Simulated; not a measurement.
## Ca (Im-3m, 1 atom in the cell): heat capacity C_V against temperature, fitted and tested on a withheld row

This is not the structure that Ca takes at ambient pressure and room temperature (fcc); it is a model or a phase of other conditions.

The database entry behind the starting cell lists a temperature of 740 K, so it need not match the best structure at ambient conditions.

System: Ca (Im-3m, 1 atom in the cell), 1 Ca in the cell. Cell as run: a = 3.744, b = 3.744, c = 3.744 Å, angles 109.5, 109.5, 109.5°, 1 atoms. From the study “Ca (Im-3m, 1 atom in the cell): phonons and vibrational spectra”.

Method: DFT PBEsol, scalar-relativistic, plane waves, PAW; PAW set soft_1. Settings shared by all rows: cutoff 420 eV, 16×16×16 k-mesh, 4×4×4 q-mesh, Methfessel-Paxton occupations, smearing width 0.2 eV, PAW set soft 1. These are harmonic frequencies at zero temperature: anharmonic shifts, linewidths and thermal expansion are left out.

Harmonic thermodynamic functions per atom, from the density of states. Interpolated from a 4×4×4 q mesh.

Computed values, one withheld:

```
temperature (K)  heat capacity C_V (J/mol-atom/K)
              0                              0.00
             50                             11.74
            100                             19.93
            200                             23.51
            300                             24.29
            400                             24.57
            500                                 ?
            600                             24.78
            700                             24.82
            800                             24.85
            900                             24.87
           1000                             24.88
```

What heat capacity C_V should the row at temperature = 500 K hold? Fit a suitable law to the other rows.

**Law.** At high temperature the harmonic heat capacity approaches 3R as C_V = 3R (1 − Θ²/20T² + b/T⁴), a parabola in 1/T², with Θ the second-moment Debye temperature. Only rows above 0.85 × 3R are used. In symbols, C_V = c0 + c1 w + c2 w², w = 10⁴/T², with heat capacity C_V in J/mol-atom/K.

**Fit.** Least squares on 8 rows gives c0 = 24.9427, c1 = -5.9979 and c2 = 1.0686.

```
temperature (K)         w  computed     fit  computed − fit
            200      0.25     23.51  23.510           0.000
            300   0.11111     24.29  24.289           0.001
            400    0.0625     24.57  24.572          -0.002
            600  0.027778     24.78  24.777           0.003
            700  0.020408     24.82  24.821          -0.001
            800  0.015625     24.85  24.849           0.001
            900  0.012346     24.87  24.869           0.001
           1000      0.01     24.88  24.883          -0.003
```

The intercept, 24.94, stands against 3R = 24.94 J/(mol K). From the linear term, Θ = √(−20 × 10⁴ c1 / c0) = 219 K.

**Prediction.** At temperature = 500 K, w = 0.04, so the law predicts 24.704 J/mol-atom/K. The computed value is 24.70 J/mol-atom/K, within one unit of its last digit of the prediction. The row lies between fitted rows, so this is an interpolation. The miss is of the size of the rounding of the printed values.

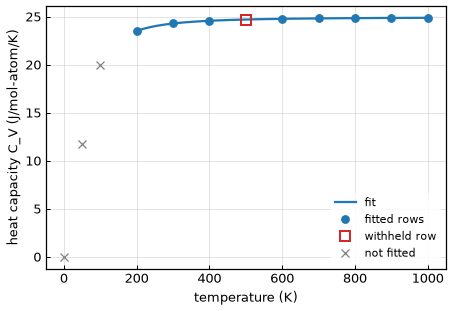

The rows, the fitted law and the withheld row.

Run time: 94 s on 4 threads of Intel Xeon Platinum 8375C at 2.90GHz (Ice Lake), shared host (DFPT phonons, PBEsol, Ca, 1 atom, k-mesh 16×16×16, cutoff 420 eV, q-mesh 4×4×4).

[Logs are printed without paths, hosts, clocks, repeated set-up lines and the standing remarks that a program may print on its own settings, such as how far it seeks lower states.]

[Hosts, paths, dates, database ids (printed as entryN), source tags and the programs' standing remarks are cut or masked in the printed files.]
